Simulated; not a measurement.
# CaC2 (C2/c): F_C, q = −1

Wanted: the geometry of F_C at charge −1 in CaC2 (C2/c), and the states that it brings. We take a cell of 96 host atoms with 1 C taken out and 1 F put in.

Method: plane-wave PAW DFT, LDA; relaxation and single points of a defect supercell at fixed charge in a uniform background.

## Step 1: Set-up

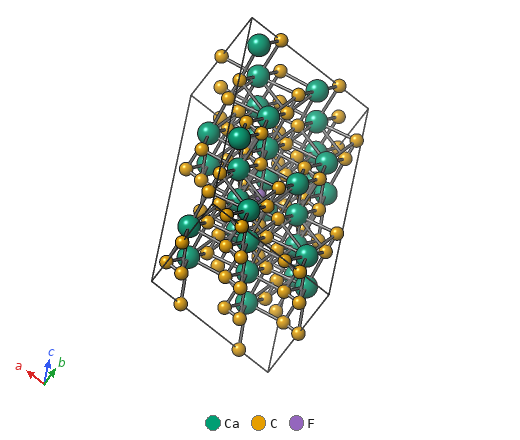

The cell as given, from a free direction (calcium teal, carbon orange, fluorine purple). Some periodic images of atoms are drawn too.

The cell holds 96 atoms: 32 Ca, 63 C and 1 F. Its edges and angles: a = 12.844 Å, b = 10.272 Å, c = 14.411 Å, α = 99.7°, β = 105.6°, γ = 51.3°. It derives from CaC2 (space group C2/c). Nearest the centre at fractional (0.642, 0.430, 0.469): F62 at 0.00 Å, C90 at 1.25 Å, Ca4 at 2.51 Å, Ca51 at 2.57 Å, Ca50 at 2.68 Å, Ca78 at 2.78 Å, Ca77 at 3.03 Å, C44 at 3.24 Å. The cell carries charge −1.

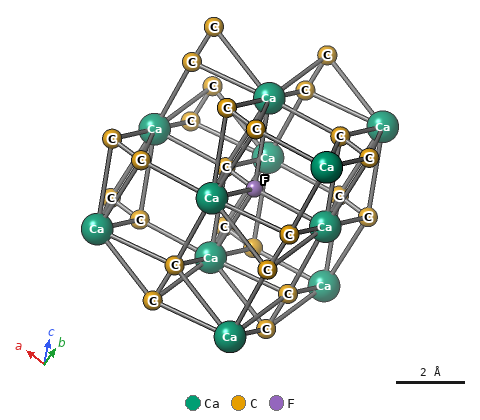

The atoms within 5 Å of the centre.

The host's dielectric constants go in as inputs: principal values (3.92, 4.40, 4.47) for the electrons alone, principal values (8.51, 8.80, 9.54) with the ions, computed on the host (DFPT, LDA).

The cell's shortest repeat is 10.3 Å.

## Step 2: Geometry, LDA

The atoms start from small random displacements. Forces are taken at the zone centre alone. The cell holds 1 electron more than the neutral one, with a uniform background that keeps it neutral on the whole.

A first try with fixed occupations did not converge (80 cycles in all, 1.8 min). This run has a Fermi–Dirac width of 0.01 eV.

Contents of qm1.relax_smeared/input.yaml:

```yaml
crystal:
  lattice:
    - [6.42145824, 0.0, 0.0948759]
    - [6.42145824, 8.01689808, 0.0948759]
    - [-2.03853787, 0.0, 6.91109613]
  atoms:
    - { symbol: Ca, position: [0.08359994, 0.91640006, 0.75] }
    - { symbol: Ca, position: [0.33359994, 0.16640006, 0.75] }
    - { symbol: Ca, position: [0.58359994, 0.41640006, 0.75] }
    - { symbol: Ca, position: [0.83359994, 0.66640006, 0.75] }
    - { symbol: Ca, position: [0.16640006, 0.33359994, 0.25] }
    - { symbol: Ca, position: [0.41640006, 0.58359994, 0.25] }
    - { symbol: Ca, position: [0.66640006, 0.83359994, 0.25] }
    - { symbol: Ca, position: [0.91640006, 0.08359994, 0.25] }
    - { symbol: C, position: [0.10607376, 0.68032536, 0.56119787] }
    - { symbol: C, position: [0.35607376, 0.93032536, 0.56119787] }
    - { symbol: C, position: [0.60607376, 0.18032536, 0.56119787] }
    - { symbol: C, position: [0.85607376, 0.43032536, 0.56119787] }
    - { symbol: C, position: [0.03327553, 0.18032536, 0.93880213] }
    - { symbol: C, position: [0.28327553, 0.43032536, 0.93880213] }
    - { symbol: C, position: [0.53327553, 0.68032536, 0.93880213] }
    - { symbol: C, position: [0.78327553, 0.93032536, 0.93880213] }
    - { symbol: C, position: [0.21672447, 0.06967464, 0.06119787] }
    - { symbol: C, position: [0.46672447, 0.31967464, 0.06119787] }
    - { symbol: C, position: [0.71672447, 0.56967464, 0.06119787] }
    - { symbol: C, position: [0.96672447, 0.81967464, 0.06119787] }
    - { symbol: C, position: [0.14392624, 0.56967464, 0.43880213] }
    - { symbol: C, position: [0.39392624, 0.81967464, 0.43880213] }
    - { symbol: C, position: [0.64392624, 0.06967464, 0.43880213] }
    - { symbol: C, position: [0.89392624, 0.31967464, 0.43880213] }
  supercell: [2, 1, 2]
  defects: [{ substitution: { at: 61, symbol: F } }]
total_charge: -1
basis:
  ecutwfc: 420
  xc_grid: 2
hamiltonian:
  xc: lda
kpoints:
  mp_grid: { grid: [1, 1, 1] }
scf:
  occupations: { method: fermi_dirac, width: 0.01 }
  max_iter: 80
output:
  forces: true
  charged_corrections:
    epsilon: [[3.98, 0.0, 0.16], [0.0, 4.47, 0.0], [0.16, 0.0, 4.34]]
    static_epsilon: [[8.94, 0.0, -0.29], [0.0, 8.51, 0.0], [-0.29, 0.0, 9.4]]
relax:
  f_tol: 0.02
  max_steps: 80
  random_displacement: { seed: 6404 }
checkpoint:
  write: "../qm1.relax_smeared.run"
  compress: false
  write_wavefunctions: true
  write_every: 100000
```

Command:

```sh
$ dft run input.yaml --threads 4 --pin off --max-ram 6594MiB --backend cpu --events-out ev --progress --plain --runs-dir out
```

Numbers of over 12 decimals in the logs are rounded to 6 here.

The log of the run:

```text
[... repeated set-up lines and file paths are left out, and long positions are rounded to six places ...]
Engine: dft, aarch64-unknown-linux-gnu
Pseudopotentials: kind: paw
Pseudopotential: Ca, paw, valence charge 10, recommended cutoff 420 eV (normal), Ca.paw
Pseudopotential: C, paw, valence charge 4, recommended cutoff 420 eV (normal), C.paw
Pseudopotential: F, paw, valence charge 7, recommended cutoff 420 eV (normal), F.paw
Functional definition: SPW92
  exchange = slater_x
  correlation = pw_c
Crystal: 96 atoms, lattice volume = 1429.340 Å³
Basis set: ecut = 420 eV, 27923 PW (Γ), exchange–correlation on 180×144×200 points (8 copies of the dense FFT grid, shifted against one another)
Bands: 386, of which v1, the nominal top of the filled ones, is band 290 counted from 1 (289 counted from 0)
Symmetry: 1 space group operations
k-points: 1
Non-local potential: Ca, projectors of the file, l = 0: 3, l = 1: 2, l = 2: 2
Non-local potential: C, projectors of the file, l = 0: 2, l = 1: 2, l = 2: 1
Non-local potential: F, projectors of the file, l = 0: 2, l = 1: 2, l = 2: 1
PAW form: soft (Blöchl's): semilocal exchange-correlation on the pseudo side does not see the compensation charge
PAW frozen core: Ca, regenerated for the run's functional, and the local potential with it (the file was generated under x = pbe(κ = 0.804, μ = 0.219515), c = pbe(β = 0.066725))
PAW frozen core: C, regenerated for the run's functional, and the local potential with it (the file was generated under x = pbe(κ = 0.804, μ = 0.219515), c = pbe(β = 0.066725))
PAW frozen core: F, regenerated for the run's functional, and the local potential with it (the file was generated under x = pbe(κ = 0.804, μ = 0.219515), c = pbe(β = 0.066725))
PAW one-centre angular grid: Ca, 110 points (default); XC on 64 Gauss nodes
PAW one-centre angular grid: C, 110 points (default); XC on 64 Gauss nodes
PAW one-centre angular grid: F, 110 points (default); XC on 64 Gauss nodes
Initial density: superposition of atomic densities (neutral atoms scaled as one to the charged cell's electrons: chi_scale 0, normalization atom), corrected by the library's trained network
Initial wavefunctions: pseudopotential atomic-orbital guess
Functional: x = slater, c = lda
SCF iter   1: F=—  HF=-72801.137489 eV  |F-HF|=—  |Δ(HF+E_count)|=         —  Δρ=1.06e-2  dr2=1.87e0  ethr=1.77e-3  ⟨swp⟩=6.0  Hψ=1667  notcnv=0  defer=55
preconditioner: auto → Resta (q_TF=auto, 2.348 Å⁻¹)  ε∞=3.3  [insulator: Δε(μ)=0.323 eV  Ē_g=14.728 eV  σ=0.010 eV  W_gap=1.00  n_scr=306 (ndim 8)  ℏωp=22.3 eV  f_vac=0.000  D(μ)=0.00/eV (n_scr^D=0)  ε∞_Penn≈3.3]
SCF iter   2: F=—  HF=-72800.651825 eV  |F-HF|=—  |Δ(HF+E_count)|=   4.86e-1  Δρ=5.16e-3  dr2=3.85e-1  ethr=3.22e-4  ⟨swp⟩=2.0  Hψ=612  notcnv=0  defer=89
SCF iter   3: F=—  HF=-72800.568461 eV  |F-HF|=—  |Δ(HF+E_count)|=   8.34e-2  Δρ=9.06e-3  dr2=1.18e0  ethr=6.63e-5  ⟨swp⟩=2.0  Hψ=562  notcnv=0  defer=89  recentre
SCF iter   4: F=—  HF=-72800.569359 eV  |F-HF|=—  |Δ(HF+E_count)|=   8.98e-4  Δρ=2.76e-3  dr2=1.52e-1  ethr=6.63e-5  ⟨swp⟩=2.0  Hψ=578  notcnv=0  defer=89
SCF iter   5: F=—  HF=-72800.543332 eV  |F-HF|=—  |Δ(HF+E_count)|=   2.60e-2  Δρ=1.27e-3  dr2=1.77e-2  ethr=2.62e-5  ⟨swp⟩=2.0  Hψ=465  notcnv=0  defer=89
SCF iter   6: F=—  HF=-72800.541419 eV  |F-HF|=—  |Δ(HF+E_count)|=   1.91e-3  Δρ=9.99e-4  dr2=8.15e-3  ethr=3.05e-6  ⟨swp⟩=2.0  Hψ=423  notcnv=0  defer=89
SCF iter   7: F=—  HF=-72800.543433 eV  |F-HF|=—  |Δ(HF+E_count)|=   2.01e-3  Δρ=1.23e-4  dr2=1.68e-4  ethr=1.40e-6  ⟨swp⟩=2.0  Hψ=298  notcnv=0  defer=89
SCF iter   8: F=—  HF=-72800.543442 eV  |F-HF|=—  |Δ(HF+E_count)|=   9.14e-6  Δρ=2.88e-5  dr2=1.50e-5  ethr=2.90e-8  ⟨swp⟩=2.0  Hψ=555  notcnv=0  defer=89
SCF iter   9: F=—  HF=-72800.543444 eV  |F-HF|=—  |Δ(HF+E_count)|=   1.58e-6  Δρ=2.44e-5  dr2=1.05e-5  ethr=1.72e-9  ⟨swp⟩=4.0  Hψ=941  notcnv=0
SCF iter  10: F=-72800.543442 eV  HF=-72800.543443 eV  |F-HF|=1.57e-6  |Δ(HF+E_count)|=   3.10e-7  Δρ=1.10e-5  dr2=2.04e-6  ethr=1.72e-9  ⟨swp⟩=3.0  Hψ=841  notcnv=0
SCF 1 converged in 10 iterations: F = -72800.543442 eV  dr2 = 2.04e-6
  greatest PAW one-centre occupation: 0.996 electrons in one spin orbital (limit 2), on the Ca atom at site 53 (counted from 0), in its partial waves of l = 0
relax step   1: F+E_penalty+E_count = -72800.54344181 eV  Δ(F+E_penalty+E_count) = +0.000e0 eV  max|allowed force component| = 9.905e0 eV/Å  Δτ_max = 0.0000 Å  (10 SCF iters, dr2 threshold 1.00e-5 eV, accepted)
[... the SCF cycles and remarks between the steps are left out from here to the last step ...]
relax step   2: F+E_penalty+E_count = -72809.07388368 eV  Δ(F+E_penalty+E_count) = -8.530e0 eV  max|allowed force component| = 2.956e0 eV/Å  Δτ_max = 0.1948 Å  (9 SCF iters, dr2 threshold 1.00e-4 eV, accepted)
relax step   3: F+E_penalty+E_count = -72809.60035936 eV  Δ(F+E_penalty+E_count) = -5.265e-1 eV  max|allowed force component| = 1.950e0 eV/Å  Δτ_max = 0.2000 Å  (7 SCF iters, dr2 threshold 1.00e-4 eV, accepted)
relax step   4: F+E_penalty+E_count = -72809.85322552 eV  Δ(F+E_penalty+E_count) = -2.529e-1 eV  max|allowed force component| = 9.176e-1 eV/Å  Δτ_max = 0.1950 Å  (7 SCF iters, dr2 threshold 1.00e-4 eV, accepted)
relax step   5: F+E_penalty+E_count = -72809.93966612 eV  Δ(F+E_penalty+E_count) = -8.644e-2 eV  max|allowed force component| = 4.413e-1 eV/Å  Δτ_max = 0.1774 Å  (6 SCF iters, dr2 threshold 1.00e-4 eV, accepted)
relax step   6: F+E_penalty+E_count = -72809.96320734 eV  Δ(F+E_penalty+E_count) = -2.354e-2 eV  max|allowed force component| = 1.343e-1 eV/Å  Δτ_max = 0.1301 Å  (6 SCF iters, dr2 threshold 4.31e-5 eV, accepted)
relax step   7: F+E_penalty+E_count = -72809.96000472 eV  Δ(F+E_penalty+E_count) = +3.203e-3 eV  max|allowed force component| = 2.405e-1 eV/Å  Δτ_max = 0.0378 Å  (6 SCF iters, dr2 threshold 1.67e-6 eV, rejected (line search))
relax step   8: F+E_penalty+E_count = -72809.97304881 eV  Δ(F+E_penalty+E_count) = -9.841e-3 eV  max|allowed force component| = 5.168e-2 eV/Å  Δτ_max = 0.0184 Å  (7 SCF iters, accepted)
relax step   9: F+E_penalty+E_count = -72809.97571650 eV  Δ(F+E_penalty+E_count) = -2.668e-3 eV  max|allowed force component| = 2.212e-2 eV/Å  Δτ_max = 0.0163 Å  (6 SCF iters, accepted)
SCF iter   1: F=—  HF=-72809.974051 eV  |F-HF|=—  |Δ(HF+E_count)|=         —  Δρ=3.81e-4  dr2=1.98e-3  ethr=8.00e-6  ⟨swp⟩=5.0  Hψ=801  notcnv=0  defer=88
SCF iter   2: F=—  HF=-72809.973668 eV  |F-HF|=—  |Δ(HF+E_count)|=   3.83e-4  Δρ=1.69e-4  dr2=2.40e-4  ethr=3.42e-7  ⟨swp⟩=2.0  Hψ=606  notcnv=0  defer=88
SCF iter   3: F=—  HF=-72809.973613 eV  |F-HF|=—  |Δ(HF+E_count)|=   5.54e-5  Δρ=4.26e-5  dr2=3.50e-5  ethr=4.14e-8  ⟨swp⟩=2.0  Hψ=556  notcnv=0  defer=88
SCF iter   4: F=—  HF=-72809.976084 eV  |F-HF|=—  |Δ(HF+E_count)|=   2.47e-3  Δρ=9.93e-6  dr2=1.08e-6  ethr=6.04e-9  ⟨swp⟩=2.0  Hψ=428  notcnv=0  defer=88
SCF iter   5: F=—  HF=-72809.976084 eV  |F-HF|=—  |Δ(HF+E_count)|=   1.68e-7  Δρ=2.38e-6  dr2=1.31e-7  ethr=1.86e-10  ⟨swp⟩=2.0  Hψ=556  notcnv=0  defer=88
SCF iter   6: F=-72809.976084 eV  HF=-72809.976084 eV  |F-HF|=1.82e-9  |Δ(HF+E_count)|=   8.37e-9  Δρ=6.89e-7  dr2=5.35e-9  ethr=1.72e-11  ⟨swp⟩=4.0  Hψ=1072  notcnv=0
SCF 10 converged in 6 iterations: F = -72809.976084 eV  dr2 = 5.35e-9
relax step  10: F+E_penalty+E_count = -72809.97608365 eV  Δ(F+E_penalty+E_count) = -3.672e-4 eV  max|allowed force component| = 1.068e-2 eV/Å  Δτ_max = 0.0054 Å  (6 SCF iters, accepted)
NSCF: frozen V_eff on 1 k-points
the band table was solved once a step of the walk had ended and its energy, with any forces and stress, was formed, with the checks that follow a solve (1668 applications of the Hamiltonian). They found nothing against the state; [...]
SCF converged after 6 iterations
Free energy (F): -72809.976084 eV
Harris-Foulkes:  -72809.976084 eV  (|F-HF|=1.82e-9)
Internal energy: -72809.976084 eV  (E = F + TS)
E sigma→0 (E₀):  -72809.976084 eV
Entropy (-TS):   -0.000000 eV (-0.000 meV/atom)
Fermi energy:    6.525073 eV
--- Per-component energies (eV) ---
  E_band       = -4559.303478
  E_kinetic    = 14602.468283
  E_local      = -30361.167382  (includes V_loc(G=0)·N_el)
  E_nonlocal   = 4061.276909
  E_hartree    = 9497.537238
  E_xc         = -7381.499537
  E_vxc        = -9238.575519  (∫ρ·V_xc dr)
  E_paw        = -32064.358444  (= ΣΔE_a)
  E_vpaw       = -2618.382605  (= ΣTr[D̂ρ^β])
  E_aug_tail   = 0.002342  (compensation charges beyond the density's cutoff)
  E_ewald      = -31177.368497
  E_core_change = 13.133004  (= ΣΔE_core)
  E_smearing   = -0.000000  (= −TS)
  E_closure    = 0.000000  (closes the sum)
  E_deformation_potential = -15.156341  (in the stress; not in F)
  Σ components = -72809.976084   (vs F -72809.976084, Δ=0.00e0)
--- Forces (eV/Å), atoms counted from 1 ---
  atom   1  Ca    -0.00629810     0.00118028    -0.00040234
  atom   2  Ca     0.00103831     0.00430178     0.00103317
  [... 1 atom left out ...]
  atom   4  Ca     0.00411861    -0.00564338     0.00190470
  [... 7 atoms left out ...]
  atom  12  C     -0.00067098    -0.00016480    -0.00191260
  [... 30 atoms left out ...]
  atom  43  C     -0.00117925     0.00184717     0.00111174
  atom  44  C     -0.00143428     0.00204965    -0.00612625
  [... 5 atoms left out ...]
  atom  50  Ca     0.00568793    -0.00017652     0.00295611
  atom  51  Ca    -0.00275853    -0.00162614     0.00174300
  [... 10 atoms left out ...]
  atom  62  F      0.00117989     0.00483110    -0.00318452
  [... 14 atoms left out ...]
  atom  77  Ca     0.00499752    -0.00414996     0.00193250
  atom  78  Ca     0.00241007    -0.00319515     0.00108452
  [... 11 atoms left out ...]
  atom  90  C     -0.00846082     0.00987191    -0.00572708
  [... 6 atoms left out ...]
  max |Σ_I F_I| component: 1.11e-4 eV/Å
--- Charged-cell corrections in eV (Makov–Payne, q = -1.000 e, ε = [[8.940, 0.000, -0.290], [0.000, 8.510, 0.000], [-0.290, 0.000, 9.400]]) ---
  F (periodic)     = -72809.976084  (uncorrected; the corrections below are reported, never added to it)
  E_corr1          = +0.198216  (monopole, q²α_M/2ε̄L, of the cell on which ε is isotropic)
  F Makov-Payne    = -72809.777867  (F + E_corr1; no measured alignment; for a localised charge, not one spread in a band: unchecked)
  no potential alignment in this run, which stands beside a crystal: run the host's input off dft write-host-input, and read the two finished runs by dft place-levels (neither reads a slab, a wire or a sheet, whose cell leaves a vacuum)
--- Band table (eV) ---
  k-point 0: bands = ["-33.2976", "-32.9986", "-32.9795", "-32.9750", [... 378 left out ...] "11.7747", "11.8054", "11.8254", "11.8403"]
--- Relaxed structure (10 steps of the walk, 9 accepted, 0 SCFs on fresh bases) ---
  F+E_penalty+E_count = -72809.97608365 eV   max|allowed force component| = 1.068e-2 eV/Å
  atoms:
    - { symbol: Ca, position: [0.038782, 0.916889, 0.376966] }
    - { symbol: Ca, position: [0.166486, 0.165006, 0.376873] }
    [... 1 atom left out ...]
    - { symbol: Ca, position: [0.406957, 0.675588, 0.371366] }
    [... 7 atoms left out ...]
    - { symbol: C, position: [0.427959, 0.432055, 0.281287] }
    [... 30 atoms left out ...]
    - { symbol: C, position: [0.363245, 0.565949, 0.527683] }
    - { symbol: C, position: [0.486975, 0.812337, 0.528734] }
    [... 5 atoms left out ...]
    - { symbol: Ca, position: [0.668454, 0.168709, 0.382411] }
    - { symbol: Ca, position: [0.796217, 0.405003, 0.387241] }
    [... 10 atoms left out ...]
    - { symbol: F, position: [0.620358, 0.456618, 0.446194] }
    [... 14 atoms left out ...]
    - { symbol: Ca, position: [0.587403, 0.330863, 0.624443] }
    - { symbol: Ca, position: [0.711227, 0.578798, 0.625847] }
    [... 11 atoms left out ...]
    - { symbol: C, position: [0.738708, 0.320457, 0.520473] }
    [... 6 atoms left out ...]
```

It took 3.5 min on 4 threads of Arm Neoverse N1, shared host; peak memory 1.8 GiB; 14 min of CPU time.

The steps of the relaxation:

```tsv
step	energy less that of the first step (eV)	largest force component (eV/Å)
1	0.0000	9.9053
2	-8.5304	2.9561
3	-9.0569	1.9501
4	-9.3098	0.9176
5	-9.3962	0.4413
6	-9.4198	0.1343
7	-9.4166	0.2405
8	-9.4296	0.0517
9	-9.4323	0.0221
10	-9.4326	0.0107
```

Relaxation step 7 was tried and not accepted.

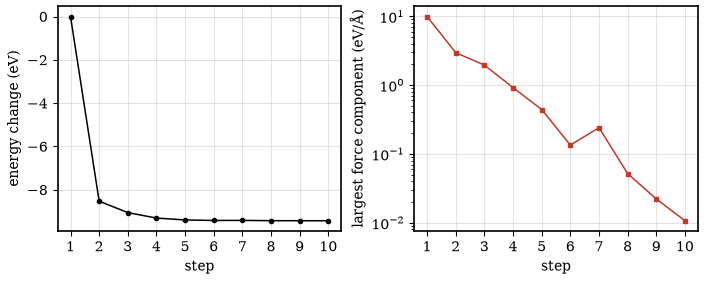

Energy and largest force along the relaxation.

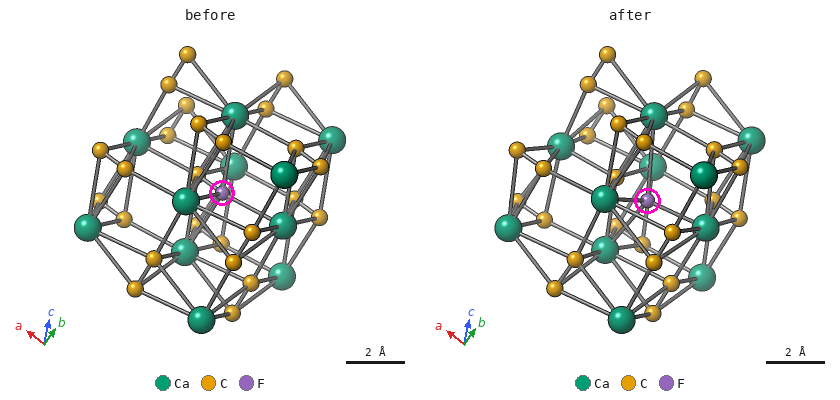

Before and after: the atoms that start within 5 Å of the centre. F62, which moves most, is ringed if it is among them.

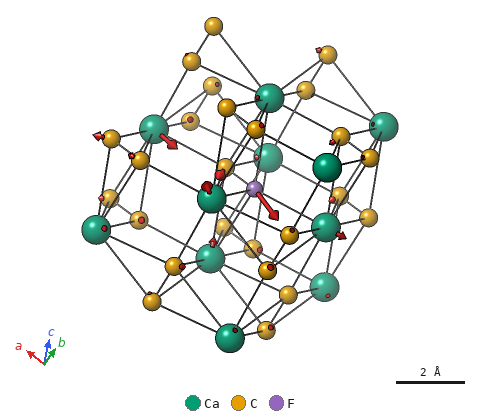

Displacements in the relaxation from the typed sites near the centre, exaggerated, the mean shift taken out; the longest in the cell stands for 0.39 Å.

The atoms that moved most (Å, from the sites as typed, ahead of the random displacement, the mean shift of all atoms taken out):

```tsv
atom	dx	dy	dz	length
F62	-0.011	0.213	-0.325	0.389
Ca80	-0.005	0.173	-0.183	0.252
Ca51	-0.067	-0.089	0.166	0.200
C90	0.114	0.009	-0.142	0.182
C41	0.091	-0.069	0.003	0.114
Ca4	-0.054	0.076	-0.054	0.108
Ca50	0.005	0.021	0.100	0.103
C60	-0.061	-0.020	0.043	0.078
```

The largest force component ends at 0.0107 eV/Å, within the tolerance of 0.02 eV/Å. The energy fell by 9.43 eV, counted from the randomly displaced start.

Neighbours of F62 at the end:

```tsv
atom	distance (Å)
C90	1.544
Ca4	2.292
Ca51	2.343
Ca50	2.661
Ca78	2.959
C12	3.040
C44	3.084
C57	3.127
```

[end of part 1 of 2]

[Logs are printed without paths, hosts, clocks, repeated set-up lines and the standing remarks that a program may print on its own settings, such as how far it seeks lower states.]

[Hosts, paths, dates, database ids (printed as entryN), source tags and the programs' standing remarks are cut or masked in the printed files.]

[A defect's name tells the site on which it was built; relaxed atoms can leave that site.]

[For some hosts the program warned that the k-mesh of the response run may be too coarse for force constants and the static dielectric constant; such warnings are not shown here.]
